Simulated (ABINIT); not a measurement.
System: TiC, space group Fm-3m (No. 225).

Structure:
```
CELL_PARAMETERS angstrom
0.00000 2.16572 2.16572
2.16572 0.00000 2.16572
2.16572 2.16572 0.00000
ATOMIC_POSITIONS crystal
Ti 0.00000 0.00000 0.00000
C 0.50000 0.50000 0.50000
```

Calculation (ABINIT 10.8.3): plane-wave DFT, no spin polarisation; energies at scaled volumes of the given cell, shape and fractions fixed, counted from the fit's minimum, third-order Birch-Murnaghan fit. Level: PBEsol.

k mesh 11×11×11; occupations Fermi–Dirac; smearing width 0.05 eV; potentials JTH PAW PBE v2.0; wave cutoff 381 eV; program settings ecut fine grid 761.919 eV.

What does the calculation give for the energy against volume? The volume takes the values 9.55, 9.75, 9.95, 10.16, 10.36, 10.56, 10.77 Å³/atom.

A third-order Birch–Murnaghan fit gives V0 = 9.93 Å³/atom, B0 = 266 GPa and B′ = 3.9. The energy is 12.88 meV/atom at volume 9.55 Å³/atom and 51.60 meV/atom at 10.77 Å³/atom; the lowest computed point is at volume 9.95 Å³/atom (0.15 meV/atom), in a single well.

```json
{"volume (Å³/atom)": "9.55", "energy (meV/atom)": "12.88"}
{"volume (Å³/atom)": "9.75", "energy (meV/atom)": "2.58"}
{"volume (Å³/atom)": "9.95", "energy (meV/atom)": "0.15"}
{"volume (Å³/atom)": "10.16", "energy (meV/atom)": "4.25"}
{"volume (Å³/atom)": "10.36", "energy (meV/atom)": "14.61"}
{"volume (Å³/atom)": "10.56", "energy (meV/atom)": "30.50"}
{"volume (Å³/atom)": "10.77", "energy (meV/atom)": "51.60"}
```

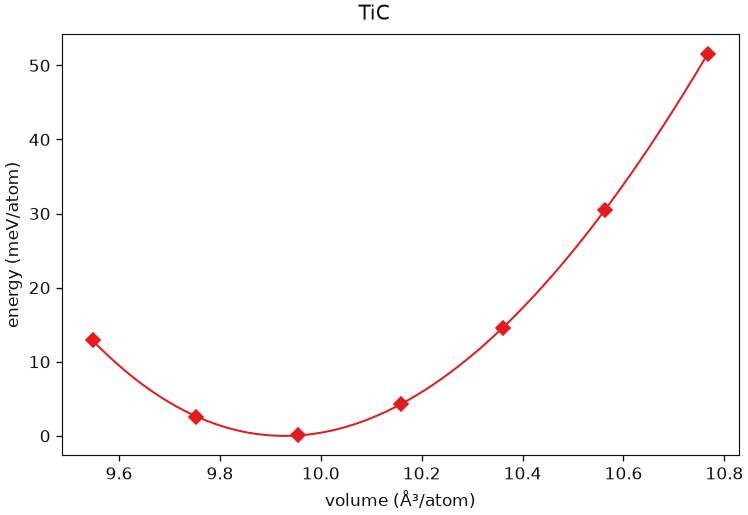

Note: cutoff too low for stress; pressures at fixed basis lie under the slope of the energies; the cutoff is too low for a sound stress, which is left out.

Cost: the PBEsol equation of state behind this (2 atoms in its input) needed 2.2 min of wall time on one thread of Intel Xeon Platinum 8259CL (Skylake/Cascade Lake). The command was `abinit run.abi > log 2>&1`. The host was shared with other jobs.
